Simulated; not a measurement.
# Band structure of BN

BN (space group R3m, No. 160), a = 2.489 Å and c = 9.672 Å. The bands below were taken from an r²SCAN calculation by the program (a plane-wave cutoff of 500 eV and 12 × 12 × 12 k-points). Dots are the computed points. Zero is the top of the valence band.

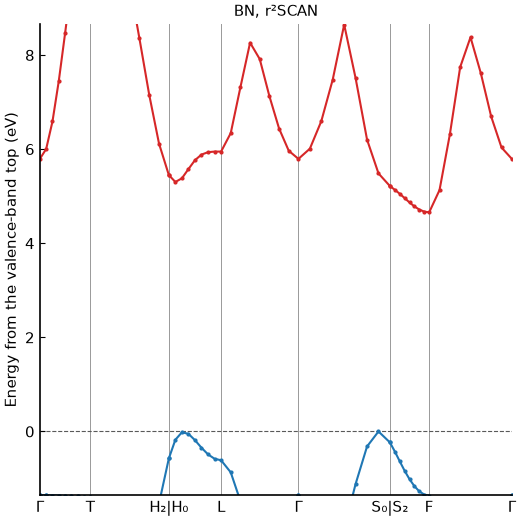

**Where on the path is the highest filled state?** Between S₀ and Γ (about 12 % of the way from S₀).

**Where does the lowest empty state lie?** At F.

**Is the gap on this path direct, and how large is it?** Indirect, 4.66 eV; the smallest vertical gap is 5.40 eV.

What the underlying runs cost (r2SCAN, BN, 2 atoms, k-mesh 12×12×12, cutoff 500 eV), all on 2 threads of Arm Neoverse V2, shared host:

| run | dense mesh | wall time |
| --- | --- | --- |
| SCF | – | 4.5 s |
| SCF, dense-mesh levels and bands, from a saved state | 15×15×15 | 7.1 s |
